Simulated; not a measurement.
Geometry relaxation, with input and output: ZnS (part 1 of 3)

System: ZnS (32 atoms in the cell).
Method: DFT PBE, scalar-relativistic, plane waves, PAW, no spin polarisation.

The structure derives from a Materials Project entry. It belongs to a series of runs on one base structure; here: the perfect supercell shaken and relaxed.

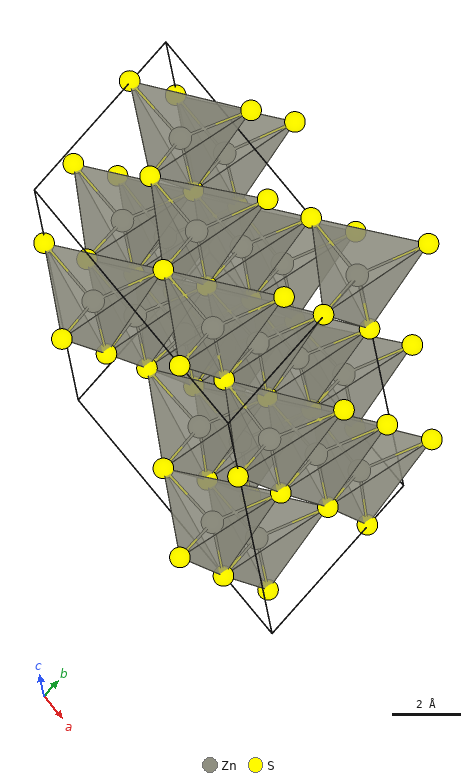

The structure as given in the input (polyhedral view of the cell of the calculation, seen at an oblique angle; polyhedra are completed across the faces of the cell).

**The input**
```yaml
crystal:
  lattice:
    - [5.4423574058, 5.4423574058, -5.4423574058]
    - [-5.4423574058, -5.4423574058, -5.4423574058]
    - [-5.4423574058, 5.4423574058, 5.4423574058]
  atoms:
    - { symbol: Zn, position: [0.2589725617, 0.505100801, 0.246298151] }
    - { symbol: Zn, position: [0.5090803004, 0.2565959733, 0.2583808293] }
    - { symbol: Zn, position: [0.7494785798, -0.0001537145, 0.2517599168] }
    - { symbol: Zn, position: [0.7572272497, 0.5035343367, 0.7587933054] }
    - { symbol: Zn, position: [0.0031275341, 0.5004934391, 0.5048183589] }
    - { symbol: Zn, position: [0.2404247824, 0.2441334807, 0.4959752357] }
    - { symbol: Zn, position: [0.4907168276, -0.005805339, 0.4951585221] }
    - { symbol: Zn, position: [0.7365444121, 0.7485431675, 0.4925188457] }
    - { symbol: Zn, position: [0.9979655398, 0.7483860609, 0.2463208359] }
    - { symbol: Zn, position: [0.4958272934, 0.5029248104, 0.0009763433] }
    - { symbol: Zn, position: [0.7507888326, 0.2510150677, 0.0011603705] }
    - { symbol: Zn, position: [-0.0094084673, 0.2424269841, 0.7434052202] }
    - { symbol: Zn, position: [0.2488120755, 0.9969874538, 0.748756911] }
    - { symbol: Zn, position: [0.5014718562, 0.7544989152, 0.7563606509] }
    - { symbol: Zn, position: [-0.0102982434, -0.0058833964, -0.0057371828] }
    - { symbol: Zn, position: [0.2468571242, 0.7451854964, -0.0039084465] }
    - { symbol: S, position: [0.2562098908, 0.5013718859, -0.0034448796] }
    - { symbol: S, position: [0.4987481097, 0.2461904405, 0.0005797731] }
    - { symbol: S, position: [0.7496254777, -0.0014899174, -0.0028917303] }
    - { symbol: S, position: [0.752623077, 0.4952576503, 0.5005330034] }
    - { symbol: S, position: [0.003587537, 0.5030317552, 0.2516519154] }
    - { symbol: S, position: [0.2400858633, 0.2499147641, 0.2423539494] }
    - { symbol: S, position: [0.5024924606, -0.0123307938, 0.2416451111] }
    - { symbol: S, position: [0.7472102238, 0.7563156866, 0.2530205752] }
    - { symbol: S, position: [-0.0121119277, 0.7375600852, -0.0148260641] }
    - { symbol: S, position: [0.4947243765, 0.4952459559, 0.7443909969] }
    - { symbol: S, position: [0.7492357447, 0.2555992955, 0.7496720162] }
    - { symbol: S, position: [-0.0079155826, 0.2419695603, 0.4903440042] }
    - { symbol: S, position: [0.2563048701, 0.0044360359, 0.5015565656] }
    - { symbol: S, position: [0.4975977229, 0.7502654613, 0.5040038177] }
    - { symbol: S, position: [-0.001418276, -0.0069432386, 0.7498448751] }
    - { symbol: S, position: [0.2537048498, 0.7512442212, 0.7473783919] }
basis:
  ecutwfc: 420
  xc_grid: 2
kpoints:
  mp_grid: { grid: [2, 2, 2], shift: [0.5, 0.5, 0.5] }
hamiltonian:
  xc: pbe
scf:
  occupations: { method: gaussian, width: 0.02 }
output:
  forces: true
  stress: false
  eigenvalues: true
relax:
  adjacent_minimum: "off"
  f_tol: 0.03
  max_steps: 25
```

Hardware: 8 threads of Arm Neoverse V2, 24 GiB of memory available, shared host.

Launched with:
```bash
dft run input.yaml --threads 8 --pin off --max-ram 16384MiB --backend cpu --events-out ev --progress --plain --runs-dir out
```

**Output**
```
Engine: dft, aarch64-unknown-linux-gnu
Pseudopotentials: kind: paw
Pseudopotential: Zn, paw, valence charge 12, recommended cutoff 420 eV (normal), Zn.paw
Pseudopotential: S, paw, valence charge 6, recommended cutoff 420 eV (normal), S.paw
Functional definition: PBE
  parameter kappa = 0.804
  parameter beta = 0.06672455060314922
  exchange = pbe_x(kappa = kappa, mu = beta*pi^2/3)
  correlation = pbe_c(beta = beta)
Crystal: 32 atoms, lattice volume = 644.794 Å³
Basis set: ecut = 420 eV, 12623 PW (Γ), exchange–correlation on 128×128×128 points (8 copies of the dense FFT grid, shifted against one another)
Bands: 176, of which v1, the nominal top of the filled ones, is band 144 counted from 1 (143 counted from 0)
Symmetry: 1 space group operations
Space group: P1 (ITA 1), of the structure as read, at distance tolerance 8.6e-5 Å
k-points: 4 of 8 (time reversal used)
Non-local potential: Zn, projectors of the file, l = 0: 2, l = 1: 2, l = 2: 3, l = 3: 1
Non-local potential: S, projectors of the file, l = 0: 2, l = 1: 2, l = 2: 2
PAW form: soft (Blöchl's): semilocal exchange-correlation on the pseudo side does not see the compensation charge
PAW one-centre angular grid: Zn, 590 points (default); XC on 64 Gauss nodes
PAW one-centre angular grid: S, 110 points (default); XC on 64 Gauss nodes
Initial density: superposition of atomic densities (neutral atoms: chi_scale 0, normalization atom), corrected by the library's trained network
Initial wavefunctions: pseudopotential atomic-orbital guess
Functional: x = pbe(κ = 0.804, μ = 0.2195149727645171), c = pbe(β = 0.06672455060314922)
SCF iter   1: F=—  HF=-67563.141431 eV  |F-HF|=—  |Δ(HF+E_count)|=         —  Δρ=7.36e-4  dr2=5.18e-3  ethr=1.77e-3  ⟨swp⟩=5.5  Hψ=2800  notcnv=0  defer=57
preconditioner: auto → Resta (q_TF=auto, 2.385 Å⁻¹)  ε∞=6.5  [insulator: Δε(μ)=3.526 eV  Ē_g=10.541 eV  σ=0.020 eV  W_gap=1.00  n_scr=140 (ndim 8)  ℏωp=24.8 eV  f_vac=0.031  D(μ)=0.00/eV (n_scr^D=0)  ε∞_Penn≈6.5]
SCF iter   2: F=—  HF=-67563.142080 eV  |F-HF|=—  |Δ(HF+E_count)|=   6.49e-4  Δρ=4.31e-4  dr2=1.31e-3  ethr=1.80e-6  ⟨swp⟩=2.8  Hψ=1428  notcnv=0  defer=85
SCF iter   3: F=—  HF=-67563.142638 eV  |F-HF|=—  |Δ(HF+E_count)|=   5.58e-4  Δρ=2.42e-4  dr2=2.08e-4  ethr=4.56e-7  ⟨swp⟩=2.0  Hψ=1176  notcnv=0  defer=85
SCF iter   4: F=—  HF=-67563.142517 eV  |F-HF|=—  |Δ(HF+E_count)|=   1.22e-4  Δρ=6.67e-5  dr2=2.60e-5  ethr=7.21e-8  ⟨swp⟩=2.0  Hψ=1119  notcnv=0  defer=85
iter 5 did not close the SCF: its close was put off for the readings that it lacked (scf_convergence_deferred on its scf_iter line)
SCF iter   5: F=-67563.142539 eV  HF=-67563.142536 eV  |F-HF|=3.19e-6  |Δ(HF+E_count)|=   1.89e-5  Δρ=2.19e-5  dr2=5.60e-6  ethr=9.02e-9  ⟨swp⟩=2.0  Hψ=1175  notcnv=0  defer=85
SCF iter   6: F=-67563.142540 eV  HF=-67563.142540 eV  |F-HF|=6.64e-7  |Δ(HF+E_count)|=   4.06e-6  Δρ=7.75e-6  dr2=4.43e-7  ethr=1.94e-9  ⟨swp⟩=10.8  Hψ=3365  notcnv=0
SCF 1 converged in 6 iterations: F = -67563.142540 eV  dr2 = 4.43e-7
  greatest PAW one-centre occupation: 0.984 electrons in one spin orbital (limit 2), on the Zn atom at site 1 (counted from 0), in its partial waves of l = 2
relax step   1: F+E_penalty+E_count = -67563.14254026 eV  Δ(F+E_penalty+E_count) = +0.000e0 eV  max|allowed force component| = 1.134e0 eV/Å  Δτ_max = 0.0000 Å  (6 SCF iters, dr2 threshold 2.25e-5 eV, accepted)
Initial density: handed on by an earlier stage of this run
Initial wavefunctions: those handed on with the density
iter 1 solved again at ethr=1.61e-5 eV; its pass at ethr=3.10e-3 eV (dr2=4.64e-2 eV) is discarded
SCF iter   1: F=—  HF=-67563.612681 eV  |F-HF|=—  |Δ(HF+E_count)|=         —  Δρ=3.81e-3  dr2=4.81e-2  ethr=1.61e-5  ⟨swp⟩=3.2  Hψ=2584  notcnv=0  defer=97
preconditioner: auto → Resta (q_TF=auto, 2.385 Å⁻¹)  ε∞=6.5  [insulator: Δε(μ)=3.567 eV  Ē_g=10.547 eV  σ=0.020 eV  W_gap=1.00  n_scr=140 (ndim 8)  ℏωp=24.8 eV  f_vac=0.030  D(μ)=0.00/eV (n_scr^D=0)  ε∞_Penn≈6.5]
SCF iter   2: F=—  HF=-67563.604534 eV  |F-HF|=—  |Δ(HF+E_count)|=   8.15e-3  Δρ=1.98e-3  dr2=1.40e-2  ethr=1.61e-5  ⟨swp⟩=2.8  Hψ=1143  notcnv=0  defer=97
SCF iter   3: F=—  HF=-67563.604143 eV  |F-HF|=—  |Δ(HF+E_count)|=   3.90e-4  Δρ=7.75e-4  dr2=2.46e-3  ethr=4.87e-6  ⟨swp⟩=2.0  Hψ=1150  notcnv=0  defer=97
SCF iter   4: F=—  HF=-67563.602891 eV  |F-HF|=—  |Δ(HF+E_count)|=   1.25e-3  Δρ=2.13e-4  dr2=3.80e-4  ethr=8.53e-7  ⟨swp⟩=2.0  Hψ=1119  notcnv=0  defer=97
SCF iter   5: F=-67563.602883 eV  HF=-67563.602879 eV  |F-HF|=4.52e-6  |Δ(HF+E_count)|=   1.23e-5  Δρ=4.95e-5  dr2=3.04e-5  ethr=2.79e-8  ⟨swp⟩=10.0  Hψ=3318  notcnv=0
SCF 2 converged in 5 iterations: F = -67563.602883 eV  dr2 = 3.04e-5
relax step   2: F+E_penalty+E_count = -67563.60288324 eV  Δ(F+E_penalty+E_count) = -4.603e-1 eV  max|allowed force component| = 6.013e-1 eV/Å  Δτ_max = 0.0962 Å  (5 SCF iters, dr2 threshold 8.03e-5 eV, accepted)
SCF iter   1: F=—  HF=-67563.784582 eV  |F-HF|=—  |Δ(HF+E_count)|=         —  Δρ=4.09e-3  dr2=6.31e-2  ethr=1.20e-4  ⟨swp⟩=4.2  Hψ=1829  notcnv=0  defer=97
preconditioner: auto → Resta (q_TF=auto, 2.385 Å⁻¹)  ε∞=6.5  [insulator: Δε(μ)=3.589 eV  Ē_g=10.548 eV  σ=0.020 eV  W_gap=1.00  n_scr=140 (ndim 8)  ℏωp=24.8 eV  f_vac=0.030  D(μ)=0.00/eV (n_scr^D=0)  ε∞_Penn≈6.5]
SCF iter   2: F=—  HF=-67563.766045 eV  |F-HF|=—  |Δ(HF+E_count)|=   1.85e-2  Δρ=1.92e-3  dr2=1.34e-2  ethr=2.19e-5  ⟨swp⟩=2.2  Hψ=1167  notcnv=0  defer=97
SCF iter   3: F=—  HF=-67563.763406 eV  |F-HF|=—  |Δ(HF+E_count)|=   2.64e-3  Δρ=6.29e-4  dr2=1.69e-3  ethr=4.66e-6  ⟨swp⟩=2.0  Hψ=1150  notcnv=0  defer=97
SCF iter   4: F=—  HF=-67563.762747 eV  |F-HF|=—  |Δ(HF+E_count)|=   6.59e-4  Δρ=2.15e-4  dr2=4.18e-4  ethr=5.86e-7  ⟨swp⟩=2.0  Hψ=1119  notcnv=0  defer=97
SCF iter   5: F=—  HF=-67563.762801 eV  |F-HF|=—  |Δ(HF+E_count)|=   5.39e-5  Δρ=6.14e-5  dr2=4.35e-5  ethr=1.45e-7  ⟨swp⟩=2.5  Hψ=1025  notcnv=0  defer=97
SCF iter   6: F=-67563.762811 eV  HF=-67563.762812 eV  |F-HF|=1.08e-6  |Δ(HF+E_count)|=   1.15e-5  Δρ=2.42e-5  dr2=4.48e-6  ethr=7.85e-9  ⟨swp⟩=11.0  Hψ=3351  notcnv=0
SCF 3 converged in 6 iterations: F = -67563.762811 eV  dr2 = 4.48e-6
  greatest PAW one-centre occupation: 0.983 electrons in one spin orbital (limit 2), on the Zn atom at site 3 (counted from 0), in its partial waves of l = 2
relax step   3: F+E_penalty+E_count = -67563.76281116 eV  Δ(F+E_penalty+E_count) = -1.599e-1 eV  max|allowed force component| = 1.285e-2 eV/Å  Δτ_max = 0.0863 Å  (6 SCF iters, dr2 threshold 2.26e-5 eV, accepted)
iter 1 solved again at ethr=1.54e-9 eV; its pass at ethr=3.10e-3 eV (dr2=4.44e-6 eV) is discarded
SCF iter   1: F=—  HF=-67563.763461 eV  |F-HF|=—  |Δ(HF+E_count)|=         —  Δρ=2.40e-5  dr2=4.44e-6  ethr=1.54e-9  ⟨swp⟩=1.0  Hψ=1656  notcnv=0
preconditioner: auto → Resta (q_TF=auto, 2.385 Å⁻¹)  ε∞=6.5  [insulator: Δε(μ)=3.588 eV  Ē_g=10.540 eV  σ=0.020 eV  W_gap=1.00  n_scr=140 (ndim 8)  ℏωp=24.8 eV  f_vac=0.030  D(μ)=0.00/eV (n_scr^D=0)  ε∞_Penn≈6.5]
SCF iter   2: F=—  HF=-67563.762813 eV  |F-HF|=—  |Δ(HF+E_count)|=   6.48e-4  Δρ=1.32e-5  dr2=1.99e-6  ethr=1.54e-9  ⟨swp⟩=2.0  Hψ=1119  notcnv=0
SCF iter   3: F=—  HF=-67563.762813 eV  |F-HF|=—  |Δ(HF+E_count)|=   4.67e-7  Δρ=8.66e-6  dr2=1.05e-6  ethr=6.90e-10  ⟨swp⟩=2.0  Hψ=924  notcnv=0
SCF iter   4: F=-67563.762814 eV  HF=-67563.762814 eV  |F-HF|=1.38e-8  |Δ(HF+E_count)|=   8.02e-7  Δρ=1.85e-6  dr2=4.27e-8  ethr=3.47e-11  ⟨swp⟩=3.8  Hψ=2784  notcnv=0
SCF 4 converged in 4 iterations: F = -67563.762814 eV  dr2 = 4.27e-8
relax step   4: F+E_penalty+E_count = -67563.76281388 eV  Δ(F+E_penalty+E_count) = -2.722e-6 eV  max|allowed force component| = 1.257e-2 eV/Å  Δτ_max = 0.0000 Å  (4 SCF iters, accepted)
```

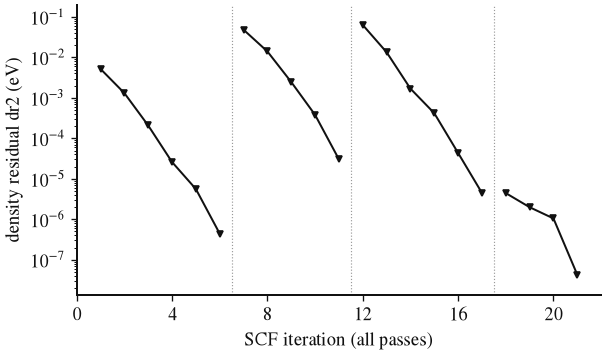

Convergence of the self-consistent field: density residual dr2 against the SCF iteration. The dotted lines part the SCF passes of the relaxation: geometry steps, rejected trials and re-solves on a re-selected basis. The passes take 6, 5, 6 and 4 iterations.

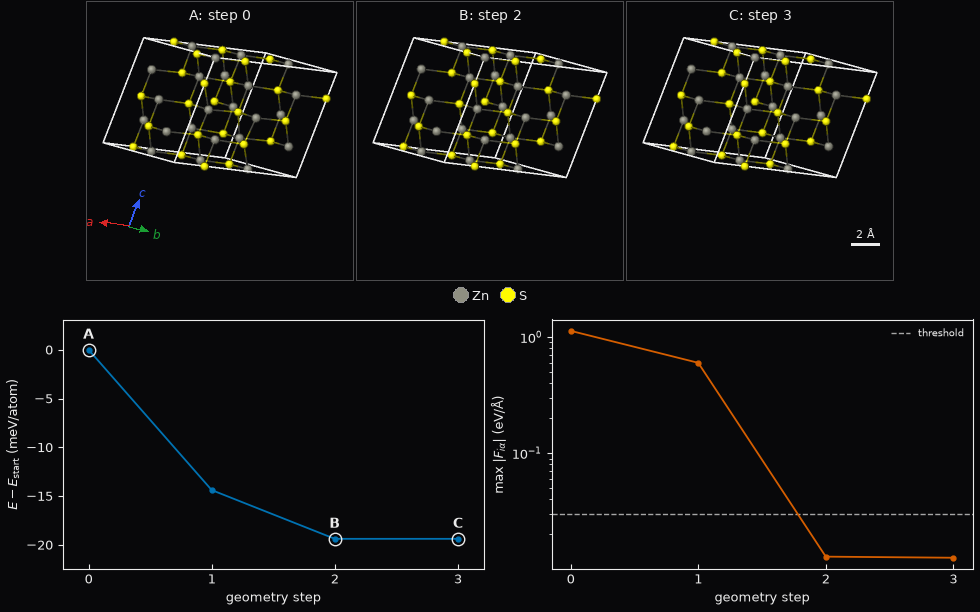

Frames of the relaxation (ball-and-stick view of the cell of the calculation, seen at an oblique angle) above the curves, on which the letters mark them (the first geometry is step 0 here and step 1 in the log).

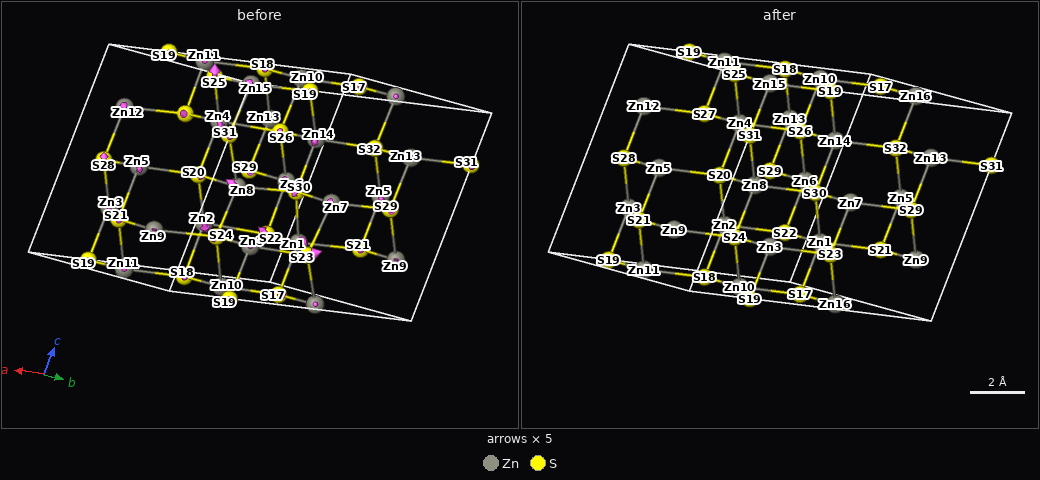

Before (left) and after (right) the relaxation, at one scale (ball-and-stick view of the cell of the calculation, seen at an oblique angle). The pink arrows give the displacements, magnified 5 times. S23 moves most: 0.13 Å. Largest moves by element: S 0.13 Å, Zn 0.11 Å. The cell stays as it was. Among the contacts that change: Zn4–S25 2.172 → 2.353 Å, Zn10–S17 2.240 → 2.355 Å, Zn2–S22 2.467 → 2.357 Å, Zn3–S23 2.260 → 2.357 Å. Among the angles that change: S20–Zn8–S31 103.7° → 109.3°, Zn2–S23–Zn7 104.1° → 109.4°, Zn3–S23–Zn16 114.5° → 109.5°. The space group (tolerance 0.01 Å) goes from P1 (No. 1) to F-43m (No. 216). After 3 geometry steps the energy has fallen by 19.4 meV per atom. Largest force component: 1.1 eV/Å at the start, 0.013 eV/Å at the end. (Atoms are counted from 1 in the order of the input.)

Timing: the PBE relaxation behind this (32 atoms in its input) took 37 s of wall time on 8 threads of Arm Neoverse V2. The machine was shared, and the program was a development build.
